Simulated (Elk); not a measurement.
# KCl (Pm-3m): optical spectra by all-electron TDDFT kernels and BSE

Wanted: ε₂ and ε(0) of KCl (Pm-3m) at five levels, with cost.

Main program and level: Elk 11.2.3 (patched build); LDA with a scissors shift, linear response and BSE, all-electron APW+lo.

### Step 1. The starting structure

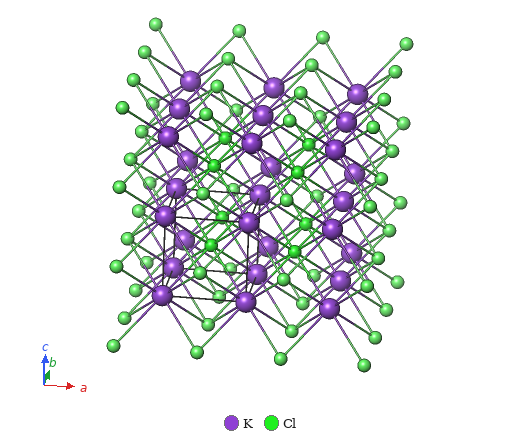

The cell as given, slightly off an axis (potassium purple, chlorine green). 2×2×2 cells are drawn. Some periodic images of atoms are drawn too.

The cell and positions are those that the Materials Project relaxed with its own functionals (PBE, PBE+U or r2SCAN), kept fixed. This is not the form that KCl usually takes at ambient conditions.

### Step 2. Ground state

File elk.in:

```
tasks
  0

xctype
  3

rgkmax
  8.5

gmaxvr
  18.0

lmaxapw
  10

lmaxo
  8

nxlo
  2

lorbcnd
  .true.

autolinengy
  .true.

tshift
  .false.

ngridk
  6 6 6

swidth
  0.0005

maxscl
  80

sppath
  './'

avec
  7.2550289788 0.0000000000 0.0000000000
  0.0000000000 7.2550289788 0.0000000000
  0.0000000000 0.0000000000 7.2550289788

atoms
  2
  'K.in'
  1
  0.0000000000 0.0000000000 0.0000000000
  'Cl.in'
  1
  0.5000000000 0.5000000000 0.5000000000
```

Run with:

```
$ OMP_NUM_THREADS=4 elk > log
```

Numbers of over 12 decimals in the logs are rounded to 6 here.

The program printed:

```text
┌─────────────────────────┐
│ Elk code version 11.2.3 │
└─────────────────────────┘

All units are atomic (Hartree, Bohr, etc.)

┌─────────────────────────────────────────────────┐
│ Ground-state run starting from atomic densities │
└─────────────────────────────────────────────────┘

Lattice vectors :
   7.255028979       0.000000000       0.000000000
   0.000000000       7.255028979       0.000000000
   0.000000000       0.000000000       7.255028979

Reciprocal lattice vectors :
  0.8660455148       0.000000000       0.000000000
   0.000000000      0.8660455148       0.000000000
   0.000000000       0.000000000      0.8660455148

Unit cell volume      :    381.8716823
Brillouin zone volume :   0.6495643038

Muffin-tin inner radius fraction :   0.1000000000E-01

Nuclei treated as point charges

Species : 1 (K)
 parameters loaded from : K.in
 name : potassium
 nuclear charge    :   -19.00000000
 electronic charge :    19.00000000
 atomic mass :    71271.84090
 muffin-tin radius :    2.400000000
 number of radial points in muffin-tin :    497
 inner part over the whole radius :   0.9891652203E-02
 number on inner part of muffin-tin    :    349
 approximate nuclear radius :   0.6514746337E-04
 number of mesh points to nuclear radius :    160
 atomic positions (lattice), magnetic fields (Cartesian) :
  1 :   0.00000000  0.00000000  0.00000000    0.00000000  0.00000000  0.00000000

Species : 2 (Cl)
 parameters loaded from : Cl.in
 name : chlorine
 nuclear charge    :   -17.00000000
 electronic charge :    17.00000000
 atomic mass :    64626.86550
 muffin-tin radius :    2.200000000
 number of radial points in muffin-tin :    397
 inner part over the whole radius :   0.9992010025E-02
 number on inner part of muffin-tin    :    278
 approximate nuclear radius :   0.6305718926E-04
 number of mesh points to nuclear radius :    127
 atomic positions (lattice), magnetic fields (Cartesian) :
  1 :   0.50000000  0.50000000  0.50000000    0.00000000  0.00000000  0.00000000

Total number of atoms per unit cell :    2
Total muffin-tin volume :    102.5080739
 ratio of muffin-tin to unit cell volume :   0.2684359135

Spin treatment :
 spin-unpolarised

Number of Bravais lattice symmetries :   48
Number of crystal symmetries         :   48
Crystal has inversion symmetry
Real symmetric eigensolver will be used

k-point grid :      6     6     6
k-point offset :    0.000000000       0.000000000       0.000000000
k-point set is reduced with full crystal symmetry group
Total number of k-points :       20

Muffin-tin radius times maximum |G+k| :    8.500000000
 using average radius
Maximum |G+k| for APW functions       :    3.695652174
Maximum (1/2)|G+k|²                   :    6.828922495
Maximum |G| for potential and density :    18.00000000
Constant for pseudocharge density :   11
 order of it for each species :   18  18
[...]
│ Loop number : 1 │
└─────────────────┘

Energies :
 Fermi                       :    -0.113569
 sum of occupied eigenvalues :     -610.67254247887
 electron kinetic            :      1066.8022924361
 core electron kinetic       :      1011.6998943505
 Coulomb                     :     -2069.1898145973
 Coulomb potential           :     -1595.6496214722
 nuclear-nuclear             :     -162.80389817901
 electron-nuclear            :     -2219.9979252378
 Hartree                     :      313.61200881954
 Madelung                    :     -1271.3650038612
 xc potential                :     -81.825213442837
 exchange                    :     -55.985373503820
 correlation                 :     -2.853791
 electron entropic           :    -0.10513023564676E-11
 total energy                :     -1061.2266865204

Difference between fixed linearisation and Fermi energies (dlefe) :  -0.1969914723

Density of states at Fermi energy :   0.1999508315E-06
 (states/Hartree/unit cell)

Estimated indirect band gap :   0.1950898056
 from k-point 10 to k-point 1
Estimated direct band gap   :   0.2011917187
 at k-point 1

Charges :
 core                        :    20.00000000
 valence                     :    16.00000000
 interstitial                :    2.654030717
 muffin-tins (core leakage)
  species : 1 (K)
   atom 1                    :    17.52248623     ( -0.3352481620E-05)
  species : 2 (Cl)
   atom 1                    :    15.82348305     (  0.7587046362E-05)
 total in muffin-tins        :    33.34596928
 total calculated charge     :    36.00000313
 total charge                :    36.00000000
 error                       :   0.3133378158E-05

[... loops left out ...]

┌──────────────────┐
│ Loop number : 15 │
└──────────────────┘

Energies :
 Fermi                       :     0.16220278679999E-01
 sum of occupied eigenvalues :     -607.19354860223
 electron kinetic            :      1066.5123817742
 core electron kinetic       :      1011.7309046186
 Coulomb                     :     -2068.6944130686
 Coulomb potential           :     -1596.0026743401
 nuclear-nuclear             :     -162.80389817901
 electron-nuclear            :     -2218.6630733528
 Hartree                     :      312.77255846316
 Madelung                    :     -1270.6930758986
 xc potential                :     -77.703256036318
 exchange                    :     -55.914213368828
 correlation                 :     -2.850182
 electron entropic           :    -0.10366876284499E-11
 total energy                :     -1060.9464262195

Difference between fixed linearisation and Fermi energies (dlefe) :  -0.1486399589

Density of states at Fermi energy :   0.1999511520E-06
 (states/Hartree/unit cell)

Estimated indirect band gap :   0.1603314701
 from k-point 10 to k-point 1
Estimated direct band gap   :   0.1681112425
 at k-point 1

Charges :
 core                        :    20.00000000
 valence                     :    16.00000000
 interstitial                :    2.803651458
 muffin-tins (core leakage)
  species : 1 (K)
   atom 1                    :    17.56720999     ( -0.3353958176E-05)
  species : 2 (Cl)
   atom 1                    :    15.62913855     (  0.7622316859E-05)
 total in muffin-tins        :    33.19634854
 total calculated charge     :    36.00000332
 total charge                :    36.00000000
 error                       :   0.3323679067E-05

┌──────────────────────────────┐
│ Self-consistent loop stopped │
└──────────────────────────────┘

Wrote STATE.OUT
```

Wall time 9 s (4 threads of Arm Neoverse V1, shared host); peak memory 0.17 GiB; 28 s of CPU time.

Gap 4.36 eV, least direct gap 4.57 eV on this mesh.

### Step 3. TB09 potential

The TB09 potential is fitted to give wider gaps than a GGA at the cost of a density functional; the difference of the two least direct gaps sets the scissors shift.

Changes to elk.in since step 2:

```diff
@@ -4,3 +4,3 @@
 xctype
-  3
+  100 208 12
 
@@ -18,9 +18,3 @@
 
-nxlo
-  2
-
 lorbcnd
-  .true.
-
-autolinengy
   .true.
@@ -37,3 +31,12 @@
 maxscl
-  80
+  35
+
+mixtype
+  3
+
+epspot
+  1.e-5
+
+epsengy
+  1.0
```

Run with:

```
$ OMP_NUM_THREADS=4 elk > log
```

The program printed:

```text
┌─────────────────────────┐
│ Elk code version 11.2.3 │
└─────────────────────────┘

All units are atomic (Hartree, Bohr, etc.)

┌─────────────────────────────────────────────────┐
│ Ground-state run starting from atomic densities │
└─────────────────────────────────────────────────┘

Lattice vectors :
   7.255028979       0.000000000       0.000000000
   0.000000000       7.255028979       0.000000000
   0.000000000       0.000000000       7.255028979

Reciprocal lattice vectors :
  0.8660455148       0.000000000       0.000000000
[...]
valence                     :    16.00000000
 interstitial                :    2.455510693
 muffin-tins (core leakage)
  species : 1 (K)
   atom 1                    :    17.65929241     ( -0.1111618371E-06)
  species : 2 (Cl)
   atom 1                    :    15.88519689     (  0.1432777071E-04)
 total in muffin-tins        :    33.54448931
 total calculated charge     :    35.99999391
 total charge                :    36.00000000
 error                       :   0.6090545696E-05

Tran-Blaha '09 constant c :    1.391767751

┌──────────────────────────────┐
│ Self-consistent loop stopped │
└──────────────────────────────┘

Wrote STATE.OUT
[key lines of the parts left out:]
total energy                :     -1001.6921791351
```

Run time: 37 s. Hardware: 4 threads; peak memory 0.18 GiB.

Gap 7.75 eV, least direct gap 7.90 eV on this mesh. The potential's own target was not met, but the gap had settled. The shift taken is 3.327 eV.

### Step 4. Shifted mesh for spectra

Spectra converge faster on a mesh shifted off the symmetry points, so the states are solved again there.

Changes to elk.in since step 3:

```diff
@@ -4,3 +4,3 @@
 xctype
-  100 208 12
+  3
 
@@ -18,3 +18,9 @@
 
+nxlo
+  2
+
 lorbcnd
+  .true.
+
+autolinengy
   .true.
@@ -25,3 +31,3 @@
 ngridk
-  6 6 6
+  4 4 4
 
@@ -31,12 +37,9 @@
 maxscl
-  35
+  80
 
-mixtype
-  3
+vkloff
+  0.05 0.15 0.25
 
-epspot
-  1.e-5
-
-epsengy
-  1.0
+nempty
+  10
```

Run with:

```
$ OMP_NUM_THREADS=4 elk > log
```

The program printed:

```text
┌─────────────────────────┐
│ Elk code version 11.2.3 │
└─────────────────────────┘

All units are atomic (Hartree, Bohr, etc.)

┌─────────────────────────────────────────────────┐
│ Ground-state run starting from atomic densities │
└─────────────────────────────────────────────────┘

Lattice vectors :
   7.255028979       0.000000000       0.000000000
   0.000000000       7.255028979       0.000000000
   0.000000000       0.000000000       7.255028979

Reciprocal lattice vectors :
  0.8660455148       0.000000000       0.000000000
[...]
Charges :
 core                        :    20.00000000
 valence                     :    16.00000000
 interstitial                :    2.803365682
 muffin-tins (core leakage)
  species : 1 (K)
   atom 1                    :    17.56718664     ( -0.3353958874E-05)
  species : 2 (Cl)
   atom 1                    :    15.62944768     (  0.7622998940E-05)
 total in muffin-tins        :    33.19663432
 total calculated charge     :    36.00000342
 total charge                :    36.00000000
 error                       :   0.3420949028E-05

┌──────────────────────────────┐
│ Self-consistent loop stopped │
└──────────────────────────────┘

Wrote STATE.OUT
[key lines of the parts left out:]
total energy                :     -1060.9463794048
```

Run time: 23 s. Hardware: 4 threads; peak memory 0.18 GiB.

Gap 4.52 eV, least direct gap 4.72 eV on this mesh.

### Step 5. Independent particles

The simplest spectrum: a sum over transitions, no local fields.

Changes to elk.in since step 4:

```diff
@@ -1,3 +1,4 @@
 tasks
-  0
+  120
+  121
 
@@ -33,8 +34,2 @@
 
-swidth
-  0.0005
-
-maxscl
-  80
-
 vkloff
@@ -44,2 +39,20 @@
   10
+
+swidth
+  0.00551
+
+scissor
+  0.12228
+
+gmaxrf
+  2.5
+
+wplot
+  338 100 0
+  0.0 0.6211
+
+optcomp
+  1 1
+  2 2
+  3 3
```

Run with:

```
$ OMP_NUM_THREADS=4 elk > log
```

The program printed:

```text
┌─────────────────────────────────┐
│ Elk code version 11.2.3 started │
└─────────────────────────────────┘

┌────────────────────┐
│ Current task : 120 │
└────────────────────┘

Info(genpmat): 1 of 64 k-points
Info(genpmat): 2 of 64 k-points
[... further progress lines ...]

Info(writepmat):
 momentum matrix elements written to file PMAT.OUT

┌────────────────────┐
│ Current task : 121 │
└────────────────────┘
Info(dielectric): 2 of 64 k-points
Info(dielectric): 1 of 64 k-points
[... further progress lines ...]

Info(dielectric):
 dielectric tensor written to EPSILON_ij.OUT
 optical conductivity written to SIGMA_ij.OUT
 for components
  i = 1, j = 1
  i = 2, j = 2
  i = 3, j = 3

┌──────────────────┐
│ Elk code stopped │
└──────────────────┘
```

Wall time 1.4 s (4 threads); peak memory 0.13 GiB.

ε(0) = 2.44, tallest peak 5.58 at 10.70 eV.

### Step 6. RPA with local fields

Local fields come in through the Hartree kernel.

Changes to elk.in since step 5:

```diff
@@ -1,4 +1,3 @@
 tasks
-  120
-  121
+  320
 
@@ -47,3 +46,3 @@
 gmaxrf
-  2.5
+  1.5
 
@@ -57,2 +56,5 @@
   3 3
+
+fxctype
+  1
```

Run with:

```
$ OMP_NUM_THREADS=4 elk > log
```

The program printed:

```text
┌─────────────────────────────────┐
│ Elk code version 11.2.3 started │
└─────────────────────────────────┘

┌────────────────────┐
│ Current task : 320 │
└────────────────────┘
Info(tddftlr): 1 of 64 k-points
Info(tddftlr): 3 of 64 k-points
[... further progress lines ...]

Info(tddftlr):
 Dielectric tensor written to EPSILON_TDDFT_ij.OUT
 Inverse written to EPSINV_TDDFT_ij.OUT
 Macroscopic part written to EPSM_TDDFT_ij.OUT
 for components
  i = 1, j = 1
  i = 2, j = 2
  i = 3, j = 3

 Faraday angle parameters Δδ and Δβ written to FARADAY.OUT
 MOKE Kerr angle written to KERR_TDDFT.OUT
 Magnetic linear dichroism (MLD) spectrum written to MLD.OUT

 Note that the q-vector is zero and therefore the head of the
 tensor is a 3 × 3 matrix and the wings are 3 × ngrf matrices

┌──────────────────┐
│ Elk code stopped │
└──────────────────┘
```

It took 4 s on 4 threads; peak memory 0.14 GiB.

ε(0) = 2.16, tallest peak 4.00 at 10.75 eV.

### Step 7. Bootstrap kernel

The bootstrap kernel is long-ranged and tied to the screening, and can bind an exciton.

Changes to elk.in since step 6:

```diff
@@ -58,3 +58,3 @@
 fxctype
-  1
+  210
```

Run with:

```
$ OMP_NUM_THREADS=4 elk > log
```

The program printed:

```text
┌─────────────────────────────────┐
│ Elk code version 11.2.3 started │
└─────────────────────────────────┘

┌────────────────────┐
│ Current task : 320 │
└────────────────────┘
Info(tddftlr): 1 of 64 k-points
Info(tddftlr): 2 of 64 k-points
[... further progress lines ...]
Info(tddftlr): done 10 bootstrap iterations
 head of matrix v⁻¹⸍² f_xc v⁻¹⸍² :   0.2900754133
  multiplied by -4π gives α :   -3.645195150
Info(tddftlr): done 20 bootstrap iterations
 head of matrix v⁻¹⸍² f_xc v⁻¹⸍² :   0.2899632279
  multiplied by -4π gives α :   -3.643785387

Info(tddftlr):
 Dielectric tensor written to EPSILON_TDDFT_ij.OUT
 Inverse written to EPSINV_TDDFT_ij.OUT
 Macroscopic part written to EPSM_TDDFT_ij.OUT
 for components
  i = 1, j = 1
  i = 2, j = 2
  i = 3, j = 3

 Faraday angle parameters Δδ and Δβ written to FARADAY.OUT
 MOKE Kerr angle written to KERR_TDDFT.OUT
 Magnetic linear dichroism (MLD) spectrum written to MLD.OUT

 Note that the q-vector is zero and therefore the head of the
 tensor is a 3 × 3 matrix and the wings are 3 × ngrf matrices

┌──────────────────┐
│ Elk code stopped │
└──────────────────┘
```

Run time: 4.2 s. Hardware: 4 threads; peak memory 0.14 GiB; 15 s of CPU time.

ε(0) = 2.57, tallest peak 5.60 at 10.35 eV.

### Step 8. Adiabatic LDA kernel

A local kernel lacks the 1/q² term that binds excitons in a solid.

Changes to elk.in since step 7:

```diff
@@ -58,3 +58,3 @@
 fxctype
-  210
+  3
```

Run with:

```
$ OMP_NUM_THREADS=4 elk > log
```

The program printed:

```text
┌─────────────────────────────────┐
│ Elk code version 11.2.3 started │
└─────────────────────────────────┘

┌────────────────────┐
│ Current task : 320 │
└────────────────────┘
Info(tddftlr): 1 of 64 k-points
Info(tddftlr): 2 of 64 k-points
[... further progress lines ...]

Info(tddftlr):
 Dielectric tensor written to EPSILON_TDDFT_ij.OUT
 Inverse written to EPSINV_TDDFT_ij.OUT
 Macroscopic part written to EPSM_TDDFT_ij.OUT
 for components
  i = 1, j = 1
  i = 2, j = 2
  i = 3, j = 3

 Faraday angle parameters Δδ and Δβ written to FARADAY.OUT
 MOKE Kerr angle written to KERR_TDDFT.OUT
 Magnetic linear dichroism (MLD) spectrum written to MLD.OUT

 Note that the q-vector is zero and therefore the head of the
 tensor is a 3 × 3 matrix and the wings are 3 × ngrf matrices

┌──────────────────┐
│ Elk code stopped │
└──────────────────┘
```

The job ended after 6 s (4 threads; peak memory 0.14 GiB; 16 s of CPU time).

ε(0) = 2.27, tallest peak 4.33 at 10.75 eV.

### Step 9. Inverse dielectric matrix

The static inverse dielectric matrix screens the electron-hole attraction in the next steps.

Changes to elk.in since step 8:

```diff
@@ -1,3 +1,3 @@
 tasks
-  320
+  180
 
@@ -46,3 +46,3 @@
 gmaxrf
-  1.5
+  2.5
 
@@ -56,5 +56,2 @@
   3 3
-
-fxctype
-  3
```

Run with:

```
$ OMP_NUM_THREADS=4 elk > log
```

The program printed:

```text
┌─────────────────────────────────┐
│ Elk code version 11.2.3 started │
└─────────────────────────────────┘

┌────────────────────┐
│ Current task : 180 │
└────────────────────┘

Info(epsinv): 1 of 10 q-points
Info(epsinv): 2 of 10 q-points
[... further progress lines ...]

Info(writeepsinv):
 inverse RPA dielectric function, ϵ⁻¹(G,G',q,w), written to EPSINV.OUT

┌──────────────────┐
│ Elk code stopped │
└──────────────────┘
```

It took 64 s on 4 threads; peak memory 0.14 GiB.

### Step 10. BSE

Light makes an electron and a hole together. The Bethe-Salpeter equation adds their screened attraction and their exchange, in a window of bands around the gap.

Changes to elk.in since step 9:

```diff
@@ -1,3 +1,5 @@
 tasks
-  180
+  185
+  186
+  187
 
@@ -57,2 +59,8 @@
 
+nvbse
+  3
+
+ncbse
+  3
+
 sppath
```

Run with:

```
$ OMP_NUM_THREADS=4 elk > log
```

The program printed:

```text
┌─────────────────────────────────┐
│ Elk code version 11.2.3 started │
└─────────────────────────────────┘

┌────────────────────┐
│ Current task : 185 │
└────────────────────┘

Info(writehmlbse): setting up BSE Hamiltonian matrix
Info(hmlxbse): 1 of 64 k-points
Info(hmlxbse): 2 of 64 k-points
[... further progress lines ...]

Info(writehmlbse): BSE Hamiltonian matrix written to HMLBSE.OUT

┌────────────────────┐
│ Current task : 186 │
└────────────────────┘
Info(writeevbse): diagonalising the BSE Hamiltonian matrix

Info(writeevbse):
 BSE eigenvectors and eigenvalues written to EVBSE.OUT
 BSE eigenvalues written to EIGVAL_BSE.OUT

┌────────────────────┐
│ Current task : 187 │
└────────────────────┘

Info(dielectric_bse):
 dielectric tensor written to EPSILON_BSE_ij.OUT
 for components
  i = 1, j = 1
  i = 2, j = 2
  i = 3, j = 3

┌──────────────────┐
│ Elk code stopped │
└──────────────────┘
```

Wall time 44 s (4 threads); peak memory 0.15 GiB.

ε(0) = 1.93, tallest peak 5.62 at 9.10 eV; lowest state 6.756 eV.

The ε₂, BSE has structure finer than the step of the table below, so its rows give means over 1 eV, whole bins alone (the curve runs from 0 to 16.9 eV). Peaks (eV: height): 6.8: 5.10, 7.6: 3.21, 9.1: 5.62.

Broadening 0.15 eV; scissors 3.33 eV from TB09; shifted mesh; transition window only; mean of xx, yy and zz. Limits: finite bands, cutoff and mesh; coarse k mesh; exciton not shown settled in the k mesh. ε₂, BSE against photon energy; means over each step:

| photon energy (eV) | ε₂, BSE |
| --- | --- |
| 1 | 0.00437 |
| 2 | 0.00973 |
| 3 | 0.0177 |
| 4 | 0.0326 |
| 5 | 0.0714 |
| 6 | 0.359 |
| 7 | 2.53 |
| 8 | 2.64 |
| 9 | 3.25 |
| 10 | 1.43 |
| 11 | 1.18 |
| 12 | 0.437 |
| 13 | 0.0897 |
| 14 | 0.0285 |
| 15 | 0.0171 |
| 16 | 0.0117 |

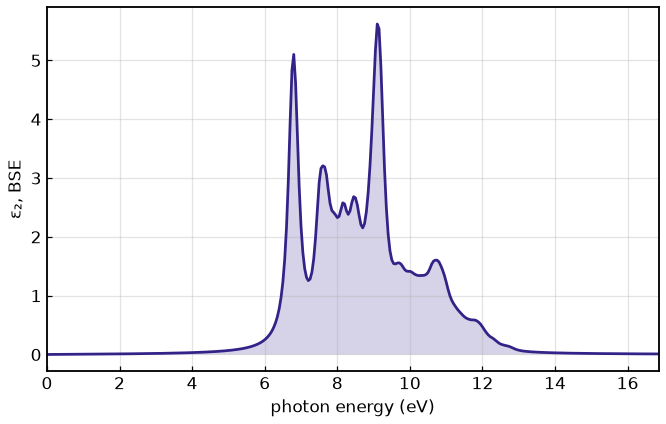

ε₂, BSE against photon energy.

### Step 11. BSE, triplet (no exchange term)

Changes to elk.in since step 10:

```diff
@@ -65,2 +65,5 @@
 
+hxbse
+  .false.
+
 sppath
```

Run with:

```
$ OMP_NUM_THREADS=4 elk > log
```

The program printed:

```text
┌─────────────────────────────────┐
│ Elk code version 11.2.3 started │
└─────────────────────────────────┘

┌────────────────────┐
│ Current task : 185 │
└────────────────────┘

Info(writehmlbse): setting up BSE Hamiltonian matrix
Info(hmldbse): 1 of 64 k-points
Info(hmldbse): 2 of 64 k-points
[... further progress lines ...]

Info(writehmlbse): BSE Hamiltonian matrix written to HMLBSE.OUT

┌────────────────────┐
│ Current task : 186 │
└────────────────────┘
Info(writeevbse): diagonalising the BSE Hamiltonian matrix

Info(writeevbse):
 BSE eigenvectors and eigenvalues written to EVBSE.OUT
 BSE eigenvalues written to EIGVAL_BSE.OUT

┌────────────────────┐
│ Current task : 187 │
└────────────────────┘

Info(dielectric_bse):
 dielectric tensor written to EPSILON_BSE_ij.OUT
 for components
  i = 1, j = 1
  i = 2, j = 2
  i = 3, j = 3

┌──────────────────┐
│ Elk code stopped │
└──────────────────┘
```

Wall time 34 s (4 threads); peak memory 0.14 GiB; 2.3 min of CPU time.

The lowest triplet lies at 6.658 eV; without spin-orbit coupling triplets are dark, so no spectrum is read.

(Part 1 of 2 ends here.)

[Paths, hosts, dates, memory and timing lines, banners, echoed tables and standing remarks are left out of the program output.]

[Logs are printed without paths, hosts, clocks, repeated set-up lines and the standing remarks that a program may print on its own settings, such as how far it seeks lower states.]

[Runs of the session that timed out or met a known fault of the program may be left out.]

[Hosts, paths, dates, database ids (printed as entryN), source tags and the programs' standing remarks are cut or masked in the printed files.]
